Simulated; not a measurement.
# Bi₂Se₃ bilayer: projected density of states

Bi₂Se₃ bilayer; a = 4.143 Å in the plane. A PBEsol calculation by the program (a plane-wave cutoff of 420 eV and 6 × 6 × 1 k-points). The curves are smoothed (Gaussian, σ = 0.17 eV). Zero is the top of the valence band.

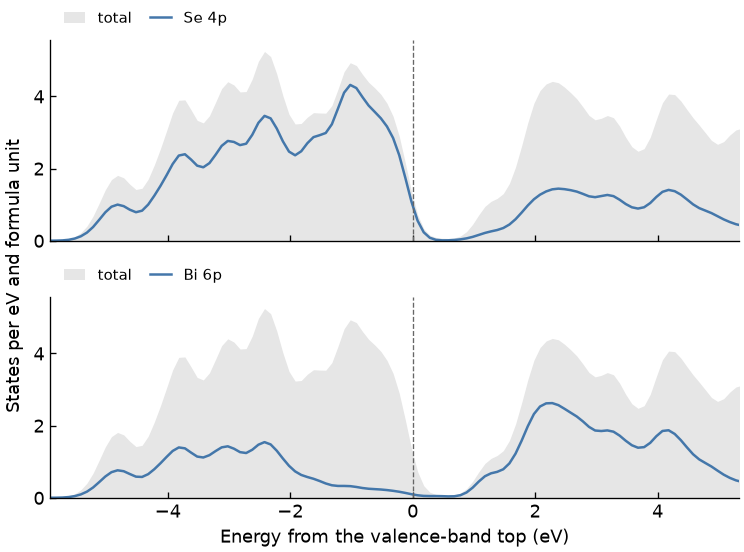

At the top of the valence band, within 1 eV of its edge, the states are mostly Se 4p (84 %). Above the gap of 0.4 eV, the first 1.5 eV of empty states are mainly Bi 6p (60 %) with Se 4p (27 %). The upper valence band spans 5.3 eV and holds 18 electrons per formula unit. The tallest filled peak in the plot stands near −2.4 eV and is mostly Se 4p (66 %) with Bi 6p (29 %).

PBEsol as a rule gives too small a gap. Spin–orbit coupling is left out. It splits the 6p states of Bi by over 1 eV, which narrows such gaps, often by several tenths of an eV.

Cost of the run (SCF, states at listed k-points, fields at the nuclei and DOS, PBEsol, Bi2Se3, 10 atoms, k-mesh 6×6×1, cutoff 420 eV): 39 s of wall time on 4 threads of Arm Neoverse V1, shared host.
